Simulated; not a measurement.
Single-point calculation of C2H4MgSi

The run: single-point calculation of C2H4MgSi. Method and program: RKS B3LYP-D4/def2-TZVPP.

The geometry comes from this level: PBE0-D4/def2-TZVP.

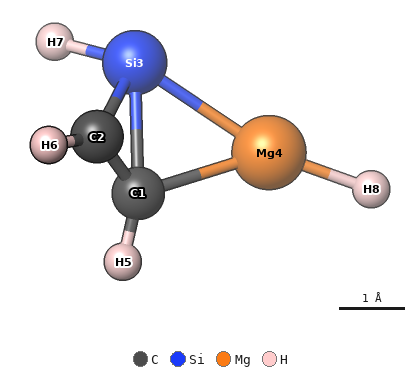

Fig. 1: The input geometry (ball-and-stick view, seen at a tilt; atoms are numbered from 1 in the order of the input). Sticks mark near contacts. Bond lengths as drawn: C–C 1.33 Å, C–H 1.08 to 1.09 Å, C–Mg 2.25 Å, C–Si 1.84 to 2.10 Å, H–Mg 1.70 Å, H–Si 1.52 Å and Mg–Si 2.51 Å.

**Input file**
```yaml
crystal:
  periodic: [false, false, false]
  atoms:
    - {symbol: C, position_ang: [-0.384361, 0.817668, -0.599379]}
    - {symbol: C, position_ang: [-0.081743, 0.546079, 0.667693]}
    - {symbol: Si, position_ang: [0.572907, -0.989608, -0.113773]}
    - {symbol: Mg, position_ang: [-1.309901, -0.862546, -1.774816]}
    - {symbol: H, position_ang: [-0.470427, 1.819332, -1.024596]}
    - {symbol: H, position_ang: [0.000512, 1.183633, 1.541112]}
    - {symbol: H, position_ang: [2.078813, -0.828697, -0.072748]}
    - {symbol: H, position_ang: [-2.556953, -1.200327, -2.878111]}
basis:
  gaussian: {orbitals: def2-TZVPP}
hamiltonian: {xc: {name: B3LYP}, dispersion: d4}
```

Launch command:
```bash
dft run in.yaml --threads 2 --pin off --events-out ev --progress --plain --max-ram 4352MiB
```

**What the program printed**
```
Functional definition: B3LYP
  name "B3LYP"
  cite "Stephens, Devlin, Chabalowski & Frisch, J. Phys. Chem. 98, 11623 (1994) doi:10.1021/j100096a001"
  cite "Becke, Phys. Rev. A 38, 3098 (1988) doi:10.1103/PhysRevA.38.3098"
  cite "Lee, Yang & Parr, Phys. Rev. B 37, 785 (1988) doi:10.1103/PhysRevB.37.785"
  cite "Vosko, Wilk & Nusair, Can. J. Phys. 58, 1200 (1980) doi:10.1139/p80-159"
  parameter a0 = 0.2
  parameter ax = 0.72
  parameter ac = 0.81
  exchange = (1 - a0 - ax)*slater_x + ax*b88_x + a0*exact_x
  correlation = (1 - ac)*vwn_rpa_c + ac*lyp_c
1175 factors; their error is unknown
mean field evaluation 1: about -15450.1555 eV, gradient 6.4e1 eV
mean field evaluation 2: about -15416.5692 eV, gradient 1.2e2 eV
mean field evaluation 4: about -15460.6051 eV, gradient 6.3e0 eV
mean field evaluation 8: about -15460.7462 eV, gradient 1.6e-1 eV
mean field evaluation 16: about -15460.7712 eV, gradient 1.2e-4 eV
mean field -15460.77117876 eV, -568.1728611325 hartree, gradient 1.8e-5 eV, S^2 0.000000; 0 other end points of the search recorded, 0 dependent functions left out
reference -15460.77146279 eV, -568.1728715701 hartree; 21, 21 occupied and 171, 171 virtual orbitals, 1175 factors
Total energy: -15461.05423316 eV, -568.1832631897 hartree
```

**Summary**

- outcome: converged
- total energy: −15461.0542 eV
- mean-field energy: −15460.7715 eV
- dispersion energy: −0.2828 eV
- SCF solution under orbital rotations: stable
- hardware: 2 threads of Intel Xeon @ 2.50GHz, 180 GiB of memory available, shared host
- wall time: 7.5 s (CPU time 13 s)
- peak memory: 0.33 GiB
